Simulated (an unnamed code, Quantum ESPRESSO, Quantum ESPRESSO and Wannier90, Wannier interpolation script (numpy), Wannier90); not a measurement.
## Spin Hall response of TaN

Wanted: a Wannier model of TaN with spin–orbit coupling and its spin Hall conductivity.

Main program and level: Quantum ESPRESSO and Wannier90; PBE, plane waves, spinors with spin–orbit coupling; Wannier interpolation.

**1. The structure**

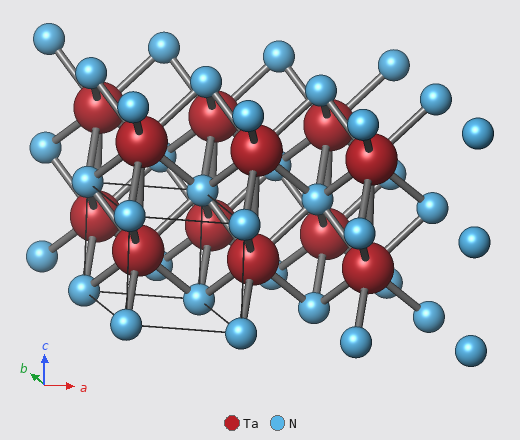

The starting structure, seen slightly off an axis (tantalum red, nitrogen blue). 3×2×2 cells are drawn. Bonds to atoms that aren't drawn are left out. Some periodic images of atoms are drawn too.

The cell is taken from the Crystallography Open Database. 

**2. The state with spin–orbit coupling**

Without spin–orbit coupling the spin Hall conductivity of a non-magnetic crystal vanishes, so the run uses two-component states. It also sets the energy scale for the windows of the Wannier step.

scf.in

```
&control
  calculation = 'scf', prefix = 'w', outdir = './tmp', pseudo_dir = './pseudo'
/
&system
  ibrav = 0, nat = 2, ntyp = 2
  ecutwfc = 71
  occupations = 'smearing', smearing = 'mv', degauss = 0.009996
  nbnd = 31
  noncolin = .true., lspinorb = .true.
/
&electrons
  conv_thr = 1e-09, mixing_beta = 0.7, mixing_mode = 'plain', electron_maxstep = 100
/
CELL_PARAMETERS angstrom
 2.93800000 0.00000000 0.00000000
 -1.46900000 2.54438264 0.00000000
 0.00000000 0.00000000 2.88300000
ATOMIC_SPECIES
 Ta 1.0 Ta.upf
 N 1.0 N.upf
ATOMIC_POSITIONS crystal
 Ta 0.33333333 0.66666667 0.50000000
 N 0.00000000 0.00000000 0.00000000
K_POINTS automatic
 8 8 7 0 0 0
```

Launch:

```sh
$ OMP_NUM_THREADS=1 mpirun -n 2 pw.x -nk 2 -in scf.in > scf.out
```

The log of the run:

```text
[excerpt: banner, timings and solver notes left out]
Program PWSCF v.7.5 starts
     bravais-lattice index     =            0
     lattice parameter (alat)  =       5.5520  a.u.
     unit-cell volume          =     145.4372 (a.u.)^3
     number of atoms/cell      =            2
     number of atomic types    =            2
     number of electrons       =        18.00
     number of Kohn-Sham states=           31
     kinetic-energy cutoff     =      71.0000  Ry
     charge density cutoff     =     284.0000  Ry
     scf convergence threshold =      1.0E-09
     mixing beta               =       0.7000
     number of iterations used =            8  plain     mixing
     Exchange-correlation= PBE
                           (   1   4   3   4   0   0   0)
     Non magnetic calculation with spin-orbit
     celldm(1)=   5.552015  celldm(2)=   0.000000  celldm(3)=   0.000000
     celldm(4)=   0.000000  celldm(5)=   0.000000  celldm(6)=   0.000000
     crystal axes: (cart. coord. in units of alat)
               a(1) = (   1.000000   0.000000   0.000000 )
               a(2) = (  -0.500000   0.866025   0.000000 )
               a(3) = (   0.000000   0.000000   0.981280 )
     reciprocal axes: (cart. coord. in units 2 pi/alat)
               b(1) = (  1.000000  0.577350 -0.000000 )
               b(2) = (  0.000000  1.154701  0.000000 )
               b(3) = (  0.000000 -0.000000  1.019077 )
     PseudoPot. # 1 for Ta read from file:
     ./pseudo/Ta.upf
     Pseudo is Norm-conserving + core correction, Zval = 13.0
     Generated using ONCVPSP code by D. R. Hamann
     PseudoPot. # 2 for N  read from file:
     ./pseudo/N.upf
     Pseudo is Norm-conserving + core correction, Zval =  5.0
     Generated using ONCVPSP code by D. R. Hamann
     atomic species   valence    mass     pseudopotential
     Ta               13.00     1.00000     Ta( 1.00)
     N                 5.00     1.00000     N ( 1.00)
     12 Sym. Ops. (no inversion) found
   Cartesian axes
     site n.     atom                  positions (alat units)
         1        Ta     tau(   1) = (  -0.0000000   0.5773503   0.4906399  )
         2        N      tau(   2) = (   0.0000000   0.0000000   0.0000000  )
     number of k points=    40  Marzari-Vanderbilt smearing, width (Ry)=  0.0100
                       cart. coord. in units 2pi/alat
        k(    1) = (   0.0000000   0.0000000   0.0000000), wk =   0.0022321
        k(    2) = (   0.0000000   0.0000000   0.1455825), wk =   0.0044643
[... cut ...]
    18.9908  19.1280  23.9701  24.2738  24.7344  24.9480  26.0019  26.0710
    27.0511  27.2718  30.2559  30.3652  31.3756  32.0006  33.6576
          k = 0.2500 0.5774 0.0000 (  1460 PWs)   bands (ev):
   -48.1204 -48.1204 -21.1269 -21.0995 -12.8915 -12.7604 -12.2804 -12.2396
     4.7424   5.1195  12.3757  12.4205  14.3938  14.9005  14.9005  14.9623
    19.4277  19.6235  21.2136  21.4755  22.1026  22.1217  22.9436  23.2813
    27.3104  27.6045  31.9636  32.1634  32.4537  32.6874  35.4041
          k = 0.2500 0.5774 0.1456 (  1461 PWs)   bands (ev):
   -48.1113 -48.1113 -21.1457 -21.1199 -12.8566 -12.7384 -12.3886 -12.3552
     4.6763   4.9920  12.7265  12.8852  14.0705  14.2611  14.6590  14.7156
    19.2037  19.3138  22.0616  22.2730  22.9502  23.0244  23.6422  23.9716
    26.7852  27.0209  31.5588  31.6132  32.4066  32.7146  35.1078
          k = 0.2500 0.5774 0.2912 (  1465 PWs)   bands (ev):
   -48.0908 -48.0908 -21.1901 -21.1679 -12.7995 -12.7474 -12.5767 -12.5565
     4.5141   4.6795  12.5869  12.7343  13.7603  14.0100  14.7340  14.9106
    19.3330  19.4605  23.3507  23.4886  24.4045  24.5420  25.3721  25.4566
    26.2567  26.4986  30.1896  30.2201  32.2788  32.4890  34.4541
          k = 0.2500 0.5774 0.4367 (  1464 PWs)   bands (ev):
   -48.0743 -48.0743 -21.2279 -21.2083 -12.8777 -12.8626 -12.6280 -12.5539
     4.3721   4.4081  12.0986  12.1646  13.2372  13.6773  15.8241  15.9520
    19.5510  19.6479  24.2242  24.6611  25.0207  25.2261  26.2368  26.8093
    27.2231  27.4952  29.5838  29.6200  31.3556  32.0398  33.0287
     the Fermi energy is    20.2896 ev
!    total energy              =    -151.38244986 Ry
     estimated scf accuracy    <          3.2E-10 Ry
     smearing contrib. (-TS)   =      -0.00003452 Ry
     internal energy E=F+TS    =    -151.38241534 Ry
     The total energy is F=E-TS. E is the sum of the following terms:
     one-electron contribution =      -7.99798958 Ry
     hartree contribution      =      15.58532409 Ry
     xc contribution           =     -35.93131976 Ry
     ewald contribution        =    -123.03843009 Ry
     convergence has been achieved in   8 iterations
     XML data file, charge density, pseudopotentials, collected wavefunctions
     Called by init_run:
     Called by electrons:
     Called by c_bands:
     Called by *egterg:
     Called by h_psi:
                                        0.00s GPU  (     639 calls)
     General routines
     Parallel routines
=------------------------------------------------------------------------------=
   JOB DONE.
=------------------------------------------------------------------------------=
=------------------------------------------------------------------------------=
   JOB DONE.
=------------------------------------------------------------------------------=
```

Run time: 20 s. Hardware: 2 MPI ranks of Arm Neoverse V2, shared host.

Numbers from this step:

* Fermi energy: 20.29 eV

The run, held to time reversal, converged; its Fermi energy lies at 20.29 eV on this program's zero.

**3. Reference path**

A path that lies mostly off the mesh serves as the test of the interpolation.

bands.in

```
&control
  calculation = 'bands', prefix = 'w', outdir = './tmp', pseudo_dir = './pseudo', verbosity = 'low'
/
&system
  ibrav = 0, nat = 2, ntyp = 2
  ecutwfc = 71
  occupations = 'smearing', smearing = 'mv', degauss = 0.009996
  nbnd = 31
  noncolin = .true., lspinorb = .true.
/
&electrons
  conv_thr = 1e-09, mixing_beta = 0.7, mixing_mode = 'plain', electron_maxstep = 100, diago_full_acc = .true.
/
CELL_PARAMETERS angstrom
 2.93800000 0.00000000 0.00000000
 -1.46900000 2.54438264 0.00000000
 0.00000000 0.00000000 2.88300000
ATOMIC_SPECIES
 Ta 1.0 Ta.upf
 N 1.0 N.upf
ATOMIC_POSITIONS crystal
 Ta 0.33333333 0.66666667 0.50000000
 N 0.00000000 0.00000000 0.00000000
K_POINTS crystal_b
6
 0.00000000 0.00000000 0.00000000 10
 0.50000000 -0.00000000 0.00000000 10
 0.33333333 0.33333333 0.00000000 10
 0.00000000 0.00000000 0.00000000 10
 0.00000000 0.00000000 0.50000000 10
 0.50000000 -0.00000000 0.50000000 10
```

Launch:

```sh
$ OMP_NUM_THREADS=1 mpirun -n 2 pw.x -nk 2 -in bands.in > bands.out
```

The log of the run:

```text
[excerpt: banner, timings and solver notes left out]
[banner, memory and clock lines left out]
     bravais-lattice index     =            0
     lattice parameter (alat)  =       5.5520  a.u.
     unit-cell volume          =     145.4372 (a.u.)^3
     number of atoms/cell      =            2
     number of atomic types    =            2
     number of electrons       =        18.00
     number of Kohn-Sham states=           31
     kinetic-energy cutoff     =      71.0000  Ry
     charge density cutoff     =     284.0000  Ry
     Exchange-correlation= PBE
[...]
19.5661  19.5661  24.1287  24.1287  25.2553  25.2553  26.0889  26.0889
    27.1892  27.1892  30.3889  30.3889  32.2822  32.2822  33.7859
          k = 0.5000 0.2887 0.5095 (  1452 PWs)   bands (ev):
   -48.0799 -48.0799 -21.2088 -21.2088 -13.0010 -13.0010 -12.3837 -12.3837
     4.3096   4.3096  12.7430  12.7430  13.9053  13.9053  14.4101  14.4101
    19.7008  19.7008  24.1948  24.1948  25.4916  25.4916  26.1941  26.1941
    27.2773  27.2773  30.2710  30.2710  32.2209  32.2209  33.5465
     XML data file, pseudopotentials, collected wavefunctions
                                        0.00s GPU  (    1078 calls)
                                        0.00s GPU  (    1078 calls)
```

Elapsed: 20 s, on 2 MPI ranks; 41 s of CPU time.

**4. States on the Wannier mesh**

This interface needs every point of a uniform mesh, without symmetry, and many empty states for the outer window.

nscf.in

```
&control
  calculation = 'nscf', prefix = 'w', outdir = './tmp', pseudo_dir = './pseudo', verbosity = 'low'
/
&system
  ibrav = 0, nat = 2, ntyp = 2
  ecutwfc = 71
  occupations = 'smearing', smearing = 'mv', degauss = 0.009996
  nbnd = 40
  noncolin = .true., lspinorb = .true.
  nosym = .true., noinv = .true.
/
&electrons
  conv_thr = 1e-09, mixing_beta = 0.7, mixing_mode = 'plain', electron_maxstep = 100, diago_full_acc = .true.
/
CELL_PARAMETERS angstrom
 2.93800000 0.00000000 0.00000000
 -1.46900000 2.54438264 0.00000000
 0.00000000 0.00000000 2.88300000
ATOMIC_SPECIES
 Ta 1.0 Ta.upf
 N 1.0 N.upf
ATOMIC_POSITIONS crystal
 Ta 0.33333333 0.66666667 0.50000000
 N 0.00000000 0.00000000 0.00000000
K_POINTS crystal
125
 0.0000000000 0.0000000000 0.0000000000 0.00800000
 0.0000000000 0.0000000000 0.2000000000 0.00800000
 0.0000000000 0.0000000000 0.4000000000 0.00800000
 ... (the rest of the uniform mesh)
```

Launch:

```sh
$ OMP_NUM_THREADS=1 mpirun -n 2 pw.x -nk 2 -in nscf.in > nscf.out
```

The log of the run:

```text
[excerpt: banner, timings and solver notes left out]
[banner, memory and clock lines left out]
     bravais-lattice index     =            0
     lattice parameter (alat)  =       5.5520  a.u.
     unit-cell volume          =     145.4372 (a.u.)^3
     number of atoms/cell      =            2
     number of atomic types    =            2
     number of electrons       =        18.00
     number of Kohn-Sham states=           40
     kinetic-energy cutoff     =      71.0000  Ry
     charge density cutoff     =     284.0000  Ry
[...]
Dense  grid:    11699 G-vectors     FFT dimensions: (  30,  30,  30)
     The potential is recalculated from file :
     ./tmp/w.save/charge-density
     Starting wfcs are   28 randomized atomic wfcs +   12 random wfcs
     Band Structure Calculation
     End of band structure calculation
     Number of k-points >= 100: set verbosity='high' to print the bands.
     the Fermi energy is    20.1773 ev
     (compare with:    20.2896 eV, computed in scf)
     XML data file, pseudopotentials, collected wavefunctions
                                        0.00s GPU  (    2393 calls)
                                        0.00s GPU  (    2393 calls)
```

Wall time 68 s (2 MPI ranks); 2.3 min of CPU time.

**5. Overlaps, projections and spin matrices**

Overlaps between neighbouring points give spreads and the position operator; the spin matrices serve the spin current.

pw2wan.in

```
&inputpp
  outdir = './tmp', prefix = 'w', seedname = 'w'
  write_mmn = .true., write_amn = .true., write_spn = .true., spn_formatted = .true.
/
```

Launch:

```sh
$ OMP_NUM_THREADS=1 mpirun -n 2 pw2wannier90.x -in pw2wan.in > pw2wannier90.out
```

The log of the run:

```text
[excerpt: banner, timings and solver notes left out]
[banner, memory and clock lines left out]
     Reading nscf_save data
     ./tmp/w.save/
     IMPORTANT: XC functional enforced from input :
     Exchange-correlation= PBE
                           (   1   4   3   4   0   0   0)
     Any further DFT definition will be discarded
     Please, verify this is what you really want
     Reading collected, re-writing distributed wavefunctions
      Spin CASE ( non-collinear )
  Wannier mode is: standalone
  -----------------
  *** Reading nnkp
  -----------------
[...]
-0.000005    0.577353    0.490640  2  1  1    1.000000
[... cut ...]
  *** Compute  A projections
  Number of local k points =      125
  AMN calculated
  ---------------
  *** Compute  M
  ---------------
  Number of local k points =      125
  MMN calculated
  ------------------
  *** Compute  Spin
  ------------------
  Number of local k points =      125
  SPIN calculated
  *** Orbital terms are not computed
  *** SHC terms are not computed
  ----------------
  *** Write bands
  ----------------
  *** Plot info is not printed
  *** Parity info is not printed
  ------------
  *** Stop pp
  ------------
     Internal routines:
     Internal routines:
```

Run time: 22 s. Hardware: 2 MPI ranks.

**6. Wannier90**

Wannier90 first disentangles the subspace, then fixes the gauge.

w.win

```
num_wann = 20
num_bands = 32
exclude_bands = 1-8
dis_win_max = 42.86
dis_froz_max = 23.29
dis_num_iter = 200
dis_conv_tol = 1e-7
dis_mix_ratio = 0.8
num_iter = 200
conv_tol = 1e-6
conv_window = 4
num_print_cycles = 50
guiding_centres = true
spinors = true
spn_formatted = true
write_u_matrices = true
begin projections
f=0.333333,0.666667,0.500000:s;d
f=0.000000,0.000000,0.000000:s;p
end projections
begin unit_cell_cart
ang
 2.93800000 0.00000000 0.00000000
 -1.46900000 2.54438264 0.00000000
 0.00000000 0.00000000 2.88300000
end unit_cell_cart
begin atoms_frac
Ta 0.33333333 0.66666667 0.50000000
N 0.00000000 0.00000000 0.00000000
end atoms_frac
mp_grid = 5 5 5
begin kpoints
 0.0000000000 0.0000000000 0.0000000000
 0.0000000000 0.0000000000 0.2000000000
 0.0000000000 0.0000000000 0.4000000000
 ... (the rest of the uniform mesh)
end kpoints
```

Launch:

```sh
$ OMP_NUM_THREADS=1 mpirun -n 2 wannier90.x w > wannier90.out
```

The log of the run:

```text
[excerpt: banners, tables of k-points and intermediate centres left out]
                                    SYSTEM
                                    ------
                              Lattice Vectors (Ang)
                    a_1     2.938000   0.000000   0.000000
                    a_2    -1.469000   2.544383   0.000000
                    a_3     0.000000   0.000000   2.883000
                   Unit Cell Volume:      21.55157  (Ang^3)
                        Reciprocal-Space Vectors (Ang^-1)
                    b_1     2.138593   1.234717  -0.000000
                    b_2     0.000000   2.469434   0.000000
                    b_3     0.000000  -0.000000   2.179391
 *----------------------------------------------------------------------------*
 |   Site       Fractional Coordinate          Cartesian Coordinate (Ang)     |
 +----------------------------------------------------------------------------+
 | ta   1   0.33333   0.66667   0.50000   |   -0.00000   1.69626   1.44150    |
 | n    1   0.00000   0.00000   0.00000   |    0.00000   0.00000   0.00000    |
 *----------------------------------------------------------------------------*
                                ------------
                                K-POINT GRID
[... cut ...]
  WF centre and spread    2  ( -1.336188,  2.443885,  1.441496 )     1.91412459
  WF centre and spread    3  (  0.005333,  1.691819,  1.441900 )     1.27756570
  WF centre and spread    4  (  0.005640,  1.691778,  1.441437 )     1.27822627
  WF centre and spread    5  ( -0.007354,  1.641172,  1.443621 )     1.11585935
  WF centre and spread    6  ( -0.007377,  1.641189,  1.441502 )     1.11587012
  WF centre and spread    7  (  0.003351,  1.754748,  1.441497 )     1.11482491
  WF centre and spread    8  (  0.003369,  1.754754,  1.441501 )     1.11483249
  WF centre and spread    9  (  0.017544,  1.942943,  1.441528 )     1.52161620
  WF centre and spread   10  (  0.021411,  1.940996,  1.441493 )     1.52005217
  WF centre and spread   11  ( -0.103727,  1.525692,  1.439456 )     1.49072608
  WF centre and spread   12  ( -0.109061,  1.526244,  1.441491 )     1.49191823
  WF centre and spread   13  (  0.312979, -0.198305, -0.073238 )     0.64497124
  WF centre and spread   14  (  0.336613, -0.216888,  0.017618 )     0.61992091
  WF centre and spread   15  ( -0.029589,  0.017156,  0.312354 )     0.56029199
  WF centre and spread   16  ( -0.006249,  0.003571, -0.062460 )     0.65302608
  WF centre and spread   17  ( -0.316042, -0.174003, -0.120413 )     0.65041775
  WF centre and spread   18  ( -0.361980, -0.187696,  0.022237 )     0.63189769
  WF centre and spread   19  (  0.022676,  0.361217, -0.117944 )     0.65017039
  WF centre and spread   20  (  0.020588,  0.407669,  0.021886 )     0.63085426
  Sum of centres and spreads ( -2.865775, 22.010628, 17.298475 )    21.91090872
         Spreads (Ang^2)       Omega I      =    18.093612806
        ================       Omega D      =     0.357328457
                               Omega OD     =     3.459967403
    Final Spread (Ang^2)       Omega Total  =    21.910908665
 Writing checkpoint file w.chk... done
 *---------------------------------------------------------------------------*
 |                               PLOTTING                                    |
 *---------------------------------------------------------------------------*
 *===========================================================================*
 *===========================================================================*
 All done: wannier90 exiting
```

Wannier90's subspace iteration was stopped at its cap, which is common practice; the check of the interpolation is the first test of the model.

Numbers from this step:

| Quantity | Value |
| --- | --- |
| gauge-invariant spread | 18.09 Å² |
| diagonal spread | 0.3573 Å² |
| off-diagonal spread | 3.460 Å² |
| total spread | 21.91 Å² |

[end of part 1 of 2]

[Logs and program files are shortened in this print: banners, set-up blocks, solver, clock and traceback lines can be left out without a mark of their own.]

[Logs are printed without paths, hosts, clocks, repeated set-up lines and the standing remarks that a program may print on its own settings, such as how far it seeks lower states.]

[Hosts, paths, dates, database ids (printed as entryN), source tags and the programs' standing remarks are cut or masked in the printed files.]

[Where a cell is said to come from a database of computed structures, the database is the Materials Project.]

[Lattice constants of own cells that a recipe calls measured were typed without a cited source.]
